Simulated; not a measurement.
# LiMgVO4 (Cmcm): V_O (site 1), q = +2, part 2 of 2

One charge state (+2) of a vacancy in LiMgVO4 (Cmcm), run in a cell of 56 host atoms with 1 O taken out.

Plane-wave PAW DFT, PBEsol; relaxation and single points of a defect supercell at fixed charge in a uniform background.

So far: Starting point; Relaxation, PBEsol.

## Step 2: Relaxation, PBEsol (continued)

Level of this step: plane-wave PAW DFT, PBEsol; relaxation of all atoms of a defect supercell at fixed charge in a uniform background.

The steps of the relaxation:

```
step  energy less that of the first step (eV)  largest force component (eV/Å)
   1                                   0.0000                          4.7356
   2                                  -2.1132                          2.3574
   3                                  -2.9940                          0.5728
   4                                  -3.1902                          0.2838
   5                                  -3.2654                          0.1817
   6                                  -3.2840                          0.0964
   7                                  -3.2931                          0.0764
   8                                  -3.2958                          0.1093
   9                                  -3.2974                          0.0263
  10                                  -3.2975                          0.0322
  11                                  -3.2981                          0.0230
  12                                  -3.2981                          0.0050
```

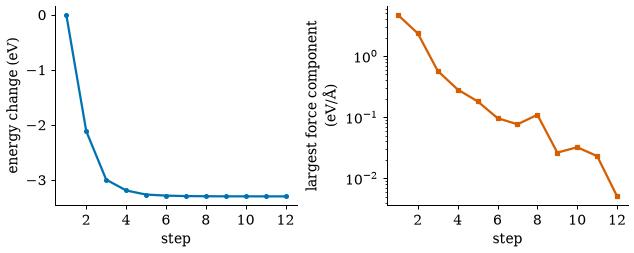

Energy and largest force along the relaxation.

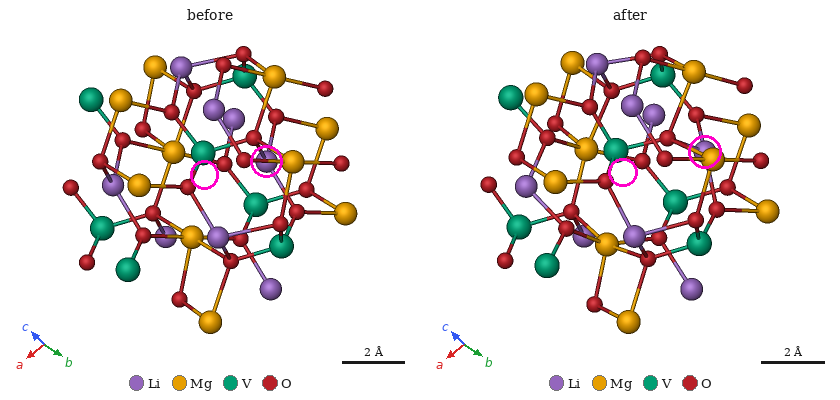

Before and after: the atoms that start within 5 Å of the centre. Li7, which moves most, is ringed if it is among them. A ring with no atom in it marks the empty centre.

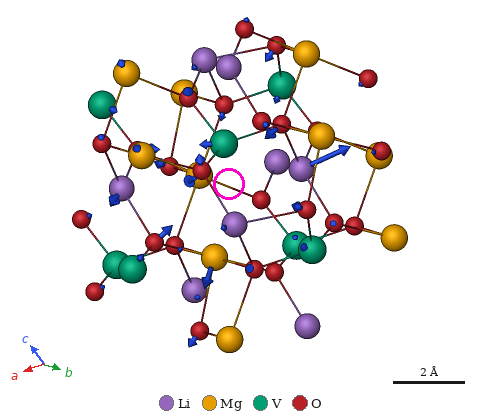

Displacements in the relaxation from the typed sites near the centre, exaggerated, the mean shift taken out; the longest in the cell stands for 0.66 Å. A ring marks the centre wherever it is empty.

The atoms that moved most (Å, from the sites as typed, ahead of the random displacement, the mean shift of all atoms taken out):

```
atom      dx      dy      dz  length
 Li7   0.579  -0.322  -0.002   0.662
 Mg9  -0.307  -0.053   0.153   0.347
Mg15  -0.304  -0.053  -0.153   0.345
 O27   0.223  -0.119   0.123   0.281
 O51  -0.267   0.038  -0.001   0.269
 O52   0.201  -0.113  -0.114   0.257
 Li5  -0.253  -0.038   0.001   0.256
 O43   0.154   0.113   0.036   0.194
```

The largest force component ends at 0.0050 eV/Å, within the tolerance of 0.02 eV/Å. The energy fell by 3.30 eV, counted from the randomly displaced start.

Neighbours of the ideal centre at the end:

```
atom  distance (Å)
 V23         1.785
 Mg9         2.443
Mg15         2.450
 O51         2.488
 O27         2.697
 O52         2.709
 Li7         2.714
 O48         2.874
```

## Step 3: Levels and charges at this geometry

The relaxed structure is kept and the sampling changed to a 2×2×2 shifted mesh. This run also reports how far each state near the gap is spread.

The sampling is now a 2×2×2 shifted mesh.

The input, qp2.point/input.yaml:

```yaml
crystal:
  checkpoint: "../qp2.relax.run"
  host: checkpoint
total_charge: 2
basis:
  ecutwfc: 420
  xc_grid: 2
hamiltonian:
  xc: pbesol
kpoints:
  mp_grid: { grid: [2, 2, 2], shift: [0.5, 0.5, 0.5] }
scf:
  occupations: { method: fermi_dirac, width: 0.01 }
  max_iter: 100
output:
  forces: true
  eigenvalues: true
  charged_corrections:
    epsilon: [3.63, 3.69, 3.6]
    static_epsilon: [12.15, 8.58, 7.38]
    defect_position: [0.757544, 0.492456, 0.262356]
  eigenstates: { localisation: true }
  populations: true
  band_densities: [{ bands: [v1, v1] }, { bands: [c1, c1] }]
  write_density: true
  write_potential: true
  volumetric_format: npy
  elf: true
checkpoint:
  read: "../qp2.relax.run"
  write: "../qp2.point.run"
  compress: false
  write_wavefunctions: false
  write_every: 100000
```

Run with:

```sh
$ dft run input.yaml --threads 4 --pin off --max-ram 7536MiB --backend cpu --events-out ev --progress --plain --runs-dir out
```

Numbers of over 12 decimals in the logs are rounded to 6 here.

Log:

```text
[...]
crystal.checkpoint: the structure is that of <dir>, a `relax` run, at its step 12: its result, under pbesol at a charge of 2 e; 55 atoms read, 0 with a starting moment; crystal.structure_sha256 for this input is
[...]
Crystal: 55 atoms, lattice volume = 599.453 Å³
Basis set: ecut = 420 eV, 11639 PW (Γ), exchange–correlation on 144×120×144 points (8 copies of the dense FFT grid, shifted against one another)
Bands: 251, of which v1, the nominal top of the filled ones, is band 196 counted from 1 (195 counted from 0)
Symmetry: 1 space group operations
[...]
k-points: 4 of 8 (time reversal used)
[...]
Stability of the state it starts from, as read at its close in the unpolarized treatment: not read negative (Ritz values of 1 − χ₀K, real part plus size of imaginary part, from 1.2 to 1.5, by its mixing steps under no symmetry)
[...]
iter 1 solved again at ethr=1.23e-7 eV; its pass at ethr=3.10e-3 eV (dr2=4.81e-4 eV) is discarded
[...]
SCF iter   8: F=-57461.838097 eV  HF=-57461.838097 eV  |F-HF|=3.09e-8  |Δ(HF+E_count)|=   1.86e-8  Δρ=2.92e-6  dr2=5.85e-8  ethr=2.55e-11  ⟨swp⟩=8.0  Hψ=5505  notcnv=0
SCF 1 converged in 8 iterations: F = -57461.838097 eV  dr2 = 5.85e-8
[...]
SCF converged after 8 iterations
Free energy (F): -57461.838097 eV
[...]
Internal energy: -57461.838097 eV  (E = F + TS)
E sigma→0 (E₀):  -57461.838097 eV
Fermi energy:    6.035628 eV
[...]
--- Forces (eV/Å), atoms counted from 1 ---
  atom   1  Li    -0.00037185    -0.00575989    -0.00311263
  atom   2  Li     0.00310091    -0.00194803    -0.00731828
  [... 4 atoms left out ...]
  atom   7  Li    -0.00663623     0.00049478    -0.00209770
  [... 1 atom left out ...]
  atom   9  Mg     0.00175357     0.00447305    -0.00110061
  [... 5 atoms left out ...]
  atom  15  Mg    -0.00317612     0.00068003    -0.00193607
  [... 7 atoms left out ...]
  atom  23  V     -0.00666540     0.01499439    -0.00744932
  [... 3 atoms left out ...]
  atom  27  O     -0.01482027     0.00624427     0.00922651
  [... 10 atoms left out ...]
  atom  38  O     -0.01154752    -0.00569829    -0.00283652
  atom  39  O      0.00923064     0.00568518     0.01440676
  [... 8 atoms left out ...]
  atom  48  O      0.00586777    -0.01703624    -0.00152747
  [... 2 atoms left out ...]
  atom  51  O      0.00662046    -0.01419462    -0.00910796
  atom  52  O      0.01122934    -0.01422638     0.00753180
  [... 3 atoms left out ...]
  max |Σ_I F_I| component: 4.27e-5 eV/Å
[...]
F Makov-Payne    = n/a  (the rows are of the electrons' constant alone; dft place-levels tells what screens the charge)
[...]
--- Band table (eV) ---
[...]
[... further k-points left out ...]
--- Löwdin populations: 55 sites ---
  site symbol       q [e]
     0     Li      2.2829
     1     Li      2.2853
  [... 4 atoms left out ...]
     6     Li      2.2897
  [... 1 atom left out ...]
     8     Mg      8.3984
  [... 5 atoms left out ...]
    14     Mg      8.3985
  [... 7 atoms left out ...]
    22      V     11.6772
  [... 3 atoms left out ...]
    26      O      6.8296
  [... 10 atoms left out ...]
    37      O      6.5912
    38      O      6.7724
  [... 8 atoms left out ...]
    47      O      6.9250
  [... 2 atoms left out ...]
    50      O      6.7598
    51      O      6.8257
  [... 3 atoms left out ...]
  spilling = 0.005316 (of n_electrons = 392.000000)
--- Band densities, each state counted as filled ---
  window                                       electrons  max residual (eV)  cut levels
  bands: [v1, v1]                               2.000000            8.3e-10           0
  bands: [c1, c1]                               2.000000             2.0e-4           0
```

The job ended after 49 s (4 threads of Arm Neoverse V1, shared host; peak memory 3 GiB).

Under PBEsol at a 2×2×2 shifted mesh the largest force component on this structure is 0.03 eV/Å.

From eigenstates.tsv, first k-point; energies on the run's zero. The participation number counts the atoms that a state is spread over, of 55; bands count from 0.

```
spin  band  energy (eV)  occupation  participation  largest share on  share
both   190        4.686        2.00           24.1               O47   0.07
both   191        4.752        2.00           25.2               O50   0.07
both   192        4.776        2.00           20.3               O26   0.09
both   193        4.914        2.00           24.0               O50   0.07
both   194        5.036        2.00           25.0               O39   0.09
both   195        5.098        2.00           15.3               O42   0.14
both   196        7.003        0.00            2.4               V23   0.64
both   197        7.753        0.00            2.1               V23   0.67
both   198        8.074        0.00            2.2               V23   0.65
both   199        8.714        0.00            8.1               V20   0.25
both   200        8.818        0.00            6.3               V22   0.35
```

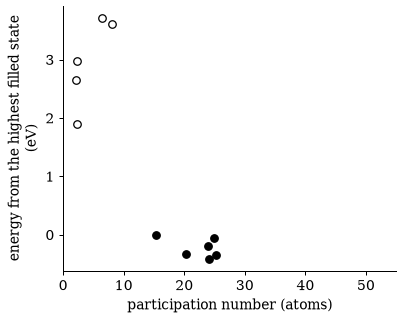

States next to the filling edge at the first k-point: energy against spread. Filled marks are occupied, open marks empty.

Under PBEsol at the first k-point of a 2×2×2 shifted mesh, the highest filled state is spread over 15 of 55 atoms, and the lowest empty one, 1.90 eV above it, is spread over 2 of 55 atoms.

Valence electrons by atom (Löwdin), nearest atoms first, with the excess over far atoms of the same element, which can also hold differences between inequivalent host sites (the log counts sites from 0):

```
atom  distance from the centre (Å)  electrons  excess
 V23                          1.78     11.677  -0.008
 Mg9                          2.44      8.398   0.001
Mg15                          2.45      8.399   0.001
 O51                          2.49      6.760  -0.048
 O27                          2.70      6.830   0.021
 O52                          2.71      6.826   0.018
 Li7                          2.71      2.290   0.007
 O48                          2.87      6.925   0.117
```

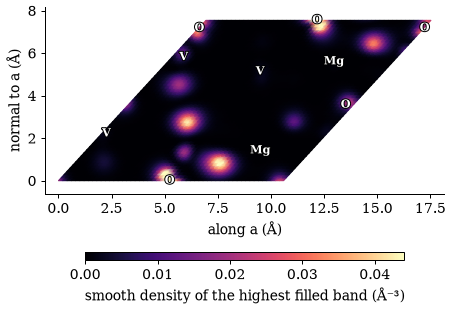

Smooth density of the highest filled band in the ac plane at fractional y = 0.492, through the centre, with atoms of Mg and V and O within 0.45 Å of it.

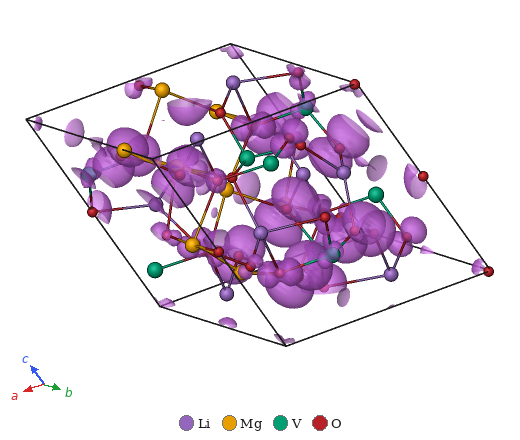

Surface of smooth density of the highest filled band = 0.012 Å⁻³, which holds about 70 % of the integral of its size. Bonds to atoms that aren't drawn are left out.

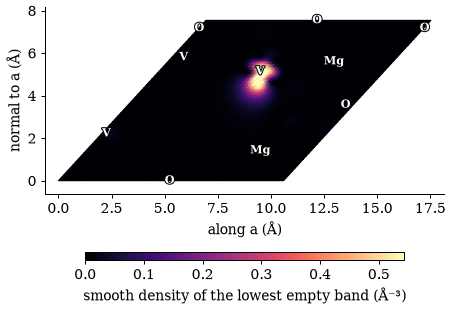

Smooth density of the lowest empty band in the ac plane at fractional y = 0.492, through the centre, with atoms of Mg and V and O within 0.45 Å of it.

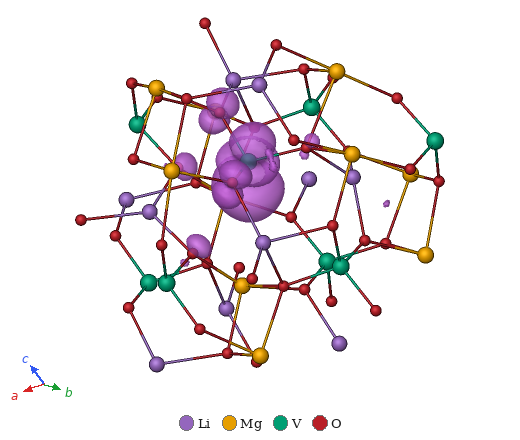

Surface of smooth density of the lowest empty band = 0.038 Å⁻³, which holds about 70 % of the integral of its size. Atoms within 5.5 Å of the centre are drawn.

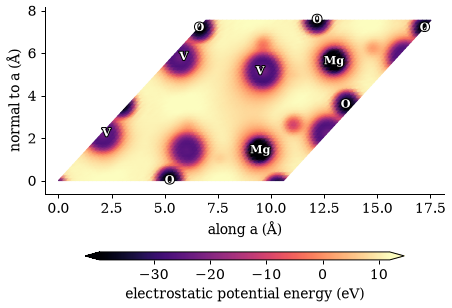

Electrostatic potential energy in the ac plane at fractional y = 0.492, through the centre, with atoms of Mg and V and O within 0.45 Å of it. With pseudopotentials it is smooth inside the atoms' cores, unlike the true potential.

From the caveats of place-levels on the PBEsol run of this state at a 2×2×2 shifted mesh, each cut to its opening words:

- charge +2: it parts from the run at its places by a charge that spreads by about 1.5 Å along one vector (1.3 Å or more is wide), by its potential at epsilon [3.63, 3.69, [...]
- charge +2: the far atoms show a dipole or second moment of the defect's charge, for which the correction takes or leaves out 0.095 eV: further moments aren't read, and [...]
- charge +2: its displacements don't fall off away from the defect: farther atoms stand 0.084 Å off the host's places

## Step 4: What came out

- charge: +2
- total moment: none, the run has no spin polarisation
- energy gained in the first finished relaxation of this state as set up: 3.30 eV, from the randomly displaced start
- largest displacement from the ideal sites: 0.66 Å
- atoms nearest to the centre: V 1.78, Mg 2.44, Mg 2.45, O 2.49, O 2.70, O 2.71, Li 2.71 Å
- highest filled state at the first k-point: spread over 15 of 55 atoms
- lowest empty state at the first k-point: 1.90 eV above it, spread over 2 of 55 atoms

What this shows: At charge +2 the cell relaxes by 3.30 eV from its start (a figure that depends in part on that start) in its first finished relaxation; after the last one (PBEsol) atoms stand up to 0.66 Å from the ideal sites; at the first k-point the highest filled state is spread over 15 of 55 atoms and the lowest empty one lies 1.90 eV above it. place-levels (PBEsol) holds charge +2 at 0 μB, and puts (+2/+1) at 0.35 eV above the valence top, with a gap of 3.41 eV. The energy fell by 3.298 eV from the randomly displaced start; against the sites as typed, Li7 ends farthest off, by 0.66 Å, once the mean shift is taken out. Against a neutral run at the same places, place-levels reads the difference in charge as wide (1.54 Å where it is widest against the cell, wide from 1.30 Å); the carrier so read can be that of either run. What this leaves open: the images are only 8.4 Å apart; PBEsol makes the gap too small and tends to spread out bound carriers.

[Logs are printed without paths, hosts, clocks, repeated set-up lines and the standing remarks that a program may print on its own settings, such as how far it seeks lower states.]

[Hosts, paths, dates, database ids (printed as entryN), source tags and the programs' standing remarks are cut or masked in the printed files.]

[A defect's name tells the site on which it was built; relaxed atoms can leave that site.]

[For some hosts the program warned that the k-mesh of the response run may be too coarse for force constants and the static dielectric constant; such warnings are not shown here.]
